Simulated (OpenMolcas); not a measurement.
# Multiconfigurational calculation, with input and output: Ta²⁺

System: Ta²⁺.
Method: state-averaged CASSCF, active space 3 electrons in the shell 5d, basis ANO-RCC-MB, DKH2 scalar Hamiltonian, spin-orbit coupling by RASSI with atomic mean-field integrals (OpenMolcas).

Input file:
```
&GATEWAY
Coord
1

Ta 0.0 0.0 0.0
Basis=ANO-RCC-MB
Group=XYZ
NoMove
AngMom=0.0 0.0 0.0
AMFI
&SEWARD
&RASSCF
FileOrb=start.orb
Symmetry=1
Spin=4
nActEl=3 0 0
Inactive=15 19
Ras2=5 0
CIRoot=10 10 1
SDav=10
CIMx=300
Iter=120 100
PrWF=0.3
OrbListing=Nothing
MaxOrb=0
Atom
>>> COPY $Project.JobIph JOB001
&RASSCF
FileOrb=start.orb
Symmetry=1
Spin=2
nActEl=3 0 0
Inactive=15 19
Ras2=5 0
CIRoot=40 40 1
SDav=40
CIMx=300
Iter=120 100
PrWF=0.3
OrbListing=Nothing
MaxOrb=0
Atom
>>> COPY $Project.JobIph JOB002
&RASSI
NrOfJobIphs=2 10 40
1 2 3 4 5 6 7 8 9 10
1 2 3 4 5 6 7 8 9 10 11 12 13 14 15 16 17 18 19 20 21 22 23 24 25 26 27
28 29 30 31 32 33 34 35 36 37 38 39 40
IphNames
JOB001
JOB002
EJob
SpinOrbit
DIPRint=1.0
SOCoupling=1000.0
Subsets=2
MEES
Property=10
'ANGMOM' 1 'ANGMOM' 2 'ANGMOM' 3 'MLTPL  1' 1 'MLTPL  1' 2 'MLTPL  1' 3
'AMFI' 1 'AMFI' 2 'AMFI' 3 'MLTPL  2' 6
SOProperty=3
'ANGMOM' 1 'ANGMOM' 2 'ANGMOM' 3
```

The file start.orb holds starting orbitals from an earlier step. A driver script formed the levels outside the program, from RASSI's spin-orbit matrix and the active-space energies, averaged over the components of each term or state.

Hardware: 1 CPU thread, shared host.

Launched with:
```bash
OMP_NUM_THREADS=1 MOLCAS_MEM=1689 MOLCAS_PROJECT=a pymolcas a.inp > a.log  # once for each step of the input, in one work folder
```

The program's output (extracts):
```
--- SEWARD ---
Basis set label: TA.ANO-RCC...6S5P3D1F.

      Electronic valence basis set:
      ------------------
      Associated Effective Charge  73.000000 au
      Associated Actual Charge     73.000000 au
      Nuclear Model: Point charge

      Shell  nPrim  nBasis  Cartesian Spherical Contaminant
         s      24       6        X
         p      21       5        X
         d      15       3                 X
         f      11       1                 X
                  Relativistic Douglas-Kroll-Hess integrals:
                    - DKH order of Hamiltonian: 2
                    - DKH order of Properties : 0
                  Atomic mean-field integrals
--- RASSCF ---
Wave function specifications:
      -----------------------------

      Number of closed shell electrons          68
      Number of electrons in active shells       3
      Max number of holes in RAS1 space          0
      Max nr of electrons in RAS3 space          0
      Number of inactive orbitals               34
      Number of active orbitals                  5
      Number of secondary orbitals               4
      Spin quantum number                      1.5
      State symmetry                             1
Orbital specifications:
      -----------------------

      Symmetry species                           1   2
                                                ag  au
      Frozen orbitals                            0   0
      Inactive orbitals                         15  19
      Active orbitals                            5   0
      RAS1 orbitals                              0   0
      RAS2 orbitals                              5   0
      RAS3 orbitals                              0   0
      Secondary orbitals                         1   3
      Deleted orbitals                           0   0
      Number of basis functions                 21  22
      Number of CSFs                            10
      Number of root(s) required                10
      Iter CI   SX   CI       RASSCF       Energy    max ROT     max BLB   max BLB  Level Ln srch  Step   QN
          iter iter root      energy       change     param      element    value   shift minimum  type update
 Nr of preliminary CI iterations:   1
      Total energies have been shifted. Add               -15000.00 au
        1   1    3    0  -589.10814010    0.00E+00   1.11E-02   17  20 2  4.70E-02*  0.00   0.00    SX    NO
        2   1    3    0  -589.10990739   -1.77E-03* -8.98E-04   17  20 2  3.79E-03*  0.00   0.00    SX    NO
        3   1    3    0  -589.10992025   -1.29E-05*  8.18E-05   17  20 2  3.45E-04*  0.00   0.00    SX    NO
        4   1    2    0  -589.10992036   -1.09E-07*  7.52E-06   17  20 2  3.18E-05   0.00   0.00    SX    NO
        5   1    2    0  -589.10992036   -9.37E-10  -7.64E-07   17  20 2  2.93E-06   0.00   1.10    QN   YES
      Convergence after  5 iterations
        6   1    2    0  -589.10992036    9.09E-12  -7.64E-07    9  21 1 -2.21E-09   0.00   1.10    QN   YES
      Natural orbitals and occupation numbers for root  1
      sym 1:   0.199916   0.800084   0.800084   0.199916   1.000000
      Natural orbitals and occupation numbers for root  2
      sym 1:   0.260537   0.739463   0.260537   0.739463   1.000000
      Natural orbitals and occupation numbers for root  3
      sym 1:   1.000000   0.702090   0.297910   0.702090   0.297910
::    RASSCF root number  1 Total energy: -15589.12225083
::    RASSCF root number  2 Total energy: -15589.12225083
::    RASSCF root number  3 Total energy: -15589.12225083
::    RASSCF root number  4 Total energy: -15589.12225083
::    RASSCF root number  5 Total energy: -15589.12225083
::    RASSCF root number  6 Total energy: -15589.12225083
::    RASSCF root number  7 Total energy: -15589.12225083
::    RASSCF root number  8 Total energy: -15589.08114928
::    RASSCF root number  9 Total energy: -15589.08114928
::    RASSCF root number 10 Total energy: -15589.08114928
--- RASSCF ---
Wave function specifications:
      -----------------------------

      Number of closed shell electrons          68
      Number of electrons in active shells       3
      Max number of holes in RAS1 space          0
      Max nr of electrons in RAS3 space          0
      Number of inactive orbitals               34
      Number of active orbitals                  5
      Number of secondary orbitals               4
      Spin quantum number                      0.5
      State symmetry                             1
Orbital specifications:
      -----------------------

      Symmetry species                           1   2
                                                ag  au
      Frozen orbitals                            0   0
      Inactive orbitals                         15  19
      Active orbitals                            5   0
      RAS1 orbitals                              0   0
      RAS2 orbitals                              5   0
      RAS3 orbitals                              0   0
      Secondary orbitals                         1   3
      Deleted orbitals                           0   0
      Number of basis functions                 21  22
      Number of CSFs                            40
      Number of root(s) required                40
      Iter CI   SX   CI       RASSCF       Energy    max ROT     max BLB   max BLB  Level Ln srch  Step   QN
          iter iter root      energy       change     param      element    value   shift minimum  type update
 Nr of preliminary CI iterations:   1
      Total energies have been shifted. Add               -15000.00 au
        1   1    2    0  -589.04839952    0.00E+00  -1.43E-04   14  20 1 -1.90E-03*  0.00   0.00    SX    NO
        2   1    2    0  -589.04840137   -1.84E-06* -8.81E-06   14  20 1 -4.91E-05   0.00   0.00    SX    NO
        3   1    2    0  -589.04840137   -2.74E-09   9.30E-07   17  20 2  3.93E-06   0.00   0.00    SX    NO
        4   1    2    0  -589.04840137   -7.28E-12  -8.85E-08   17  20 2  3.74E-07   0.00   0.00    SX    NO
      Convergence after  4 iterations
        5   1    2    0  -589.04840137    0.00E+00  -8.85E-08   17  20 2  3.48E-08   0.00   0.00    SX    NO
      Natural orbitals and occupation numbers for root  1
      sym 1:   0.613015   0.581017   0.700284   0.698933   0.406751
      Natural orbitals and occupation numbers for root  2
      sym 1:   0.403834   0.615517   0.706450   0.691384   0.582815
      Natural orbitals and occupation numbers for root  3
      sym 1:   0.469270   0.610997   0.689386   0.532275   0.698073
::    RASSCF root number  1 Total energy: -15589.07910908
::    RASSCF root number  2 Total energy: -15589.07910908
::    RASSCF root number  3 Total energy: -15589.07910908
::    RASSCF root number  4 Total energy: -15589.07910908
::    RASSCF root number  5 Total energy: -15589.07910908
::    RASSCF root number  6 Total energy: -15589.07910908
::    RASSCF root number  7 Total energy: -15589.07910908
::    RASSCF root number  8 Total energy: -15589.07910908
::    RASSCF root number  9 Total energy: -15589.07910908
::    RASSCF root number 10 Total energy: -15589.06540936
::    RASSCF root number 11 Total energy: -15589.06540936
::    RASSCF root number 12 Total energy: -15589.06540936
::    RASSCF root number 13 Total energy: -15589.06540936
::    RASSCF root number 14 Total energy: -15589.06540936
::    RASSCF root number 15 Total energy: -15589.06540936
::    RASSCF root number 16 Total energy: -15589.06540936
::    RASSCF root number 17 Total energy: -15589.06540936
::    RASSCF root number 18 Total energy: -15589.06540936
::    RASSCF root number 19 Total energy: -15589.06540936
::    RASSCF root number 20 Total energy: -15589.06540936
::    RASSCF root number 21 Total energy: -15589.06540936
::    RASSCF root number 22 Total energy: -15589.06540936
::    RASSCF root number 23 Total energy: -15589.06540936
::    RASSCF root number 24 Total energy: -15589.06012314
::    RASSCF root number 25 Total energy: -15589.06012314
::    RASSCF root number 26 Total energy: -15589.06012314
::    RASSCF root number 27 Total energy: -15589.06012314
::    RASSCF root number 28 Total energy: -15589.06012314
::    RASSCF root number 29 Total energy: -15589.02431022
::    RASSCF root number 30 Total energy: -15589.02431022
--- RASSI ---
SPIN-FREE ENERGIES:
  (Shifted by EMIN (a.u.) =     -15589.1222508269)

 SF State       Relative EMIN(au)   Rel lowest level(eV)    D:o, cm**(-1)      L_eff

     1             0.0000000000        0.0000000000              0.0000         3.0
     2             0.0000000000        0.0000000000              0.0000         3.0
     3             0.0000000000        0.0000000000              0.0000         3.0
     4             0.0000000000        0.0000000000              0.0000         3.0
     5             0.0000000000        0.0000000000              0.0000         3.0
     6             0.0000000000        0.0000000000              0.0000         3.0
     7             0.0000000000        0.0000000000              0.0000         3.0
     8             0.0411015445        1.1184300020           9020.7463         1.0
     9             0.0411015445        1.1184300020           9020.7463         1.0
    10             0.0411015445        1.1184300020           9020.7463         1.0
    11             0.0431417512        1.1739468551           9468.5199         4.0
    12             0.0431417512        1.1739468551           9468.5199         4.0
    13             0.0431417512        1.1739468551           9468.5199         4.0
    14             0.0431417512        1.1739468551           9468.5199         4.0
    15             0.0431417512        1.1739468551           9468.5199         4.0
    16             0.0431417512        1.1739468551           9468.5199         4.0
    17             0.0431417512        1.1739468551           9468.5199         4.0
    18             0.0431417512        1.1739468551           9468.5199         4.0
    19             0.0431417512        1.1739468551           9468.5199         4.0
    20             0.0568414650        1.5467350584          12475.2596         5.0
    21             0.0568414650        1.5467350584          12475.2596         5.0
    22             0.0568414650        1.5467350584          12475.2596         4.9
    23             0.0568414650        1.5467350584          12475.2596         3.9
    24             0.0568414650        1.5467350584          12475.2596         3.4
    25             0.0568414650        1.5467350584          12475.2596         4.9
    26             0.0568414650        1.5467350584          12475.2596         3.5
    27             0.0568414650        1.5467350584          12475.2596         2.3
    28             0.0568414650        1.5467350584          12475.2596         3.4
    29             0.0568414650        1.5467350584          12475.2596         4.9
    30             0.0568414650        1.5467350584          12475.2596         5.0
    31             0.0568414650        1.5467350584          12475.2596         4.8
    32             0.0568414650        1.5467350584          12475.2596         5.0
    33             0.0568414650        1.5467350584          12475.2596         5.0
    34             0.0621276837        1.6905803974          13635.4505         2.0
    35             0.0621276837        1.6905803974          13635.4505         2.0
    36             0.0621276837        1.6905803974          13635.4505         2.0
    37             0.0621276837        1.6905803974          13635.4505         2.0
    38             0.0621276837        1.6905803974          13635.4505         2.0
    39             0.0979406066        2.6650996742          21495.4785         3.0
    40             0.0979406066        2.6650996742          21495.4785         3.0
Eigenvalues of complex Hamiltonian:
   -----------------------------------
  (Shifted by EMIN (a.u.) =     -15589.1222508269)

 SO State       Relative EMIN(au)   Rel lowest level(eV)    D:o, cm**(-1)     J-value

     1            -0.0203555468        0.0000000001              0.0000         1.3
     2            -0.0203555468        0.0000000000              0.0000         1.0
     3            -0.0203555468        0.0000000001              0.0000         1.3
     4            -0.0203555468        0.0000000000              0.0000         1.0
     5            -0.0111888944        0.2494373205           2011.8477         2.3
     6            -0.0111888944        0.2494373205           2011.8477         1.9
     7            -0.0111888944        0.2494373205           2011.8477         2.1
     8            -0.0111888944        0.2494373205           2011.8477         1.7
     9            -0.0111888944        0.2494373205           2011.8477         2.0
    10            -0.0111888944        0.2494373205           2011.8477         1.7
    11            -0.0014695587        0.5139139180           4144.9953         3.2
    12            -0.0014695587        0.5139139180           4144.9953         3.1
    13            -0.0014695587        0.5139139180           4144.9953         2.5
    14            -0.0014695587        0.5139139180           4144.9953         2.7
    15            -0.0014695587        0.5139139180           4144.9953         2.5
    16            -0.0014695587        0.5139139180           4144.9953         2.7
    17            -0.0014695587        0.5139139180           4144.9953         2.7
    18            -0.0014695587        0.5139139180           4144.9953         2.8
    19             0.0076377773        0.7617371538           6143.8245         4.1
    20             0.0076377773        0.7617371538           6143.8245         4.0
    21             0.0076377773        0.7617371538           6143.8245         3.5
    22             0.0076377773        0.7617371538           6143.8245         4.2
    23             0.0076377773        0.7617371538           6143.8245         4.0
    24             0.0076377773        0.7617371538           6143.8245         3.3
    25             0.0076377773        0.7617371538           6143.8245         2.0
    26             0.0076377773        0.7617371538           6143.8245         2.0
    27             0.0076377773        0.7617371538           6143.8245         3.9
    28             0.0076377773        0.7617371538           6143.8245         4.1
    29             0.0263398479        1.2706464210          10248.4545         1.3
    30             0.0263398479        1.2706464208          10248.4545         1.0
    31             0.0263398479        1.2706464210          10248.4545         1.3
    32             0.0263398479        1.2706464208          10248.4545         1.0
    33             0.0296870917        1.3617295659          10983.0896         0.4
    34             0.0296870917        1.3617295659          10983.0896         0.4
    35             0.0373405024        1.5699894811          12662.8191         2.1
    36             0.0373405024        1.5699894811          12662.8191         2.1
    37             0.0373405024        1.5699894811          12662.8191         2.8
    38             0.0373405024        1.5699894811          12662.8191         2.8
    39             0.0373405024        1.5699894811          12662.8191         2.9
    40             0.0373405024        1.5699894810          12662.8191         2.9
    41             0.0373405024        1.5699894810          12662.8191         3.2
Weights of the five most important spin-orbit-free states for each spin-orbit state.

 SO State  Total energy (au)           Spin-free states, spin, and weights
 -------------------------------------------------------------------------------------------------------
    1        -0.020356       6 1.5  0.2649    7 1.5  0.2288    5 1.5  0.1723    4 1.5  0.1342    2 1.5  0.0573
    2        -0.020356       1 1.5  0.2309    3 1.5  0.2216    2 1.5  0.2135    4 1.5  0.1340    5 1.5  0.0970
    3        -0.020356       6 1.5  0.2678    7 1.5  0.2209    5 1.5  0.1802    4 1.5  0.1350    3 1.5  0.0512
    4        -0.020356       1 1.5  0.2326    3 1.5  0.2195    2 1.5  0.2171    4 1.5  0.1345    5 1.5  0.0881
    5        -0.011189       7 1.5  0.2204    6 1.5  0.1982    5 1.5  0.1605    1 1.5  0.1251    2 1.5  0.1175
    6        -0.011189       7 1.5  0.2051    6 1.5  0.1825    4 1.5  0.1806    3 1.5  0.1229    2 1.5  0.1082
    7        -0.011189       7 1.5  0.2005    6 1.5  0.1503    1 1.5  0.1467    5 1.5  0.1357    2 1.5  0.1277
    8        -0.011189       3 1.5  0.2065    2 1.5  0.1867    5 1.5  0.1797    4 1.5  0.1727    1 1.5  0.1681
    9        -0.011189       7 1.5  0.1904    4 1.5  0.1673    6 1.5  0.1632    3 1.5  0.1425    1 1.5  0.1327
   10        -0.011189       3 1.5  0.1988    5 1.5  0.1944    1 1.5  0.1863    2 1.5  0.1853    4 1.5  0.1116
   11        -0.001470       6 1.5  0.4318    7 1.5  0.1678    4 1.5  0.1615    5 1.5  0.1326    2 1.5  0.0353
   12        -0.001470       5 1.5  0.2860    7 1.5  0.2436    6 1.5  0.1838    4 1.5  0.1729    3 1.5  0.0337
```

Spin-orbit levels, grouped by J and assigned (the lowest 15):

| Configuration | Level | E (cm⁻¹) | LS purity (%) | Landé g |
| --- | --- | --- | --- | --- |
| 5d³ | ⁴F₃/₂ | 0 | 94 | 0.425 |
| 5d³ | ⁴F₅/₂ | 2,012 | 98 | 1.032 |
| 5d³ | ⁴F₇/₂ | 4,145 | 96 | 1.227 |
| 5d³ | ⁴F₉/₂ | 6,144 | 88 | 1.306 |
| 5d³ | ⁴P₃/₂ | 10,250 | 60 | 1.508 |
| 5d³ | ⁴P₁/₂ | 10,980 | 82 | 2.316 |
| 5d³ | ²G₇/₂ | 12,660 | 95 | 0.904 |
| 5d³ | J = 9/2 (even, mixed) | 13,190 | 49 | 1.033 |
| 5d³ | ⁴P₅/₂ | 13,890 | 95 | 1.581 |
| 5d³ | J = 3/2 (even, mixed) | 15,870 | 51 | 1.163 |
| 5d³ | ²P₁/₂ | 16,790 | 82 | 1.021 |
| 5d³ | ²H₁₁/₂ | 17,830 | 100 | 1.091 |
| 5d³ | J = 9/2 (even, mixed) | 18,670 | 50 | 1.016 |
| 5d³ | ²D₅/₂ | 19,570 | 93 | 1.210 |
| 5d³ | ²P₃/₂ | 21,540 | 58 | 1.170 |

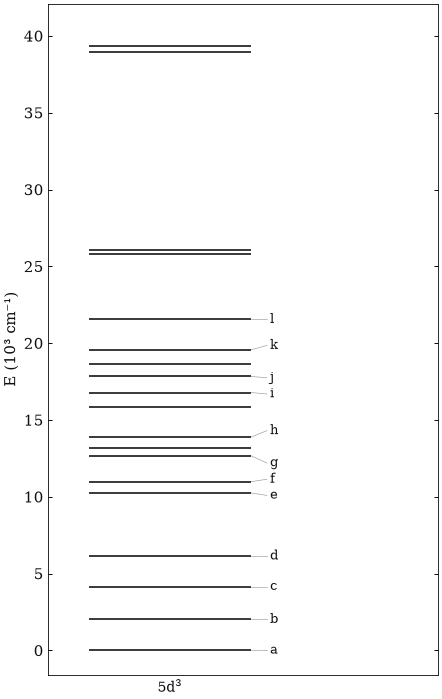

The lowest computed levels of Ta²⁺, 12 of them lettered. a: 5d³ ⁴F₃/₂ at 0; b: 5d³ ⁴F₅/₂ at 2,010 cm⁻¹; c: 5d³ ⁴F₇/₂ at 4,140 cm⁻¹; d: 5d³ ⁴F₉/₂ at 6,140 cm⁻¹; e: 5d³ ⁴P₃/₂ at 10,200 cm⁻¹; f: 5d³ ⁴P₁/₂ at 11,000 cm⁻¹; g: 5d³ ²G₇/₂ at 12,700 cm⁻¹; h: 5d³ ⁴P₅/₂ at 13,900 cm⁻¹; i: 5d³ ²P₁/₂ at 16,800 cm⁻¹; j: 5d³ ²H₁₁/₂ at 17,800 cm⁻¹; k: 5d³ ²D₅/₂ at 19,600 cm⁻¹; l: 5d³ ²P₃/₂ at 21,500 cm⁻¹.

Results in brief:

```tsv
quantity	value
outcome	converged
lowest level	5d³ ⁴F₃/₂
first excited level	5d³ ⁴F₅/₂, 2,012 cm⁻¹
energy of the lowest spin-free term	−15589.12225 hartree
energy of the lowest spin-orbit level	−15589.14261 hartree
largest spread among components of a term	0.0 cm⁻¹
wall time	9.7 s
```

Notes:

Without dynamic correlation the splittings between terms come out too large, often by 20 to 50 %. To bear in mind: only configurations of the active space are included.
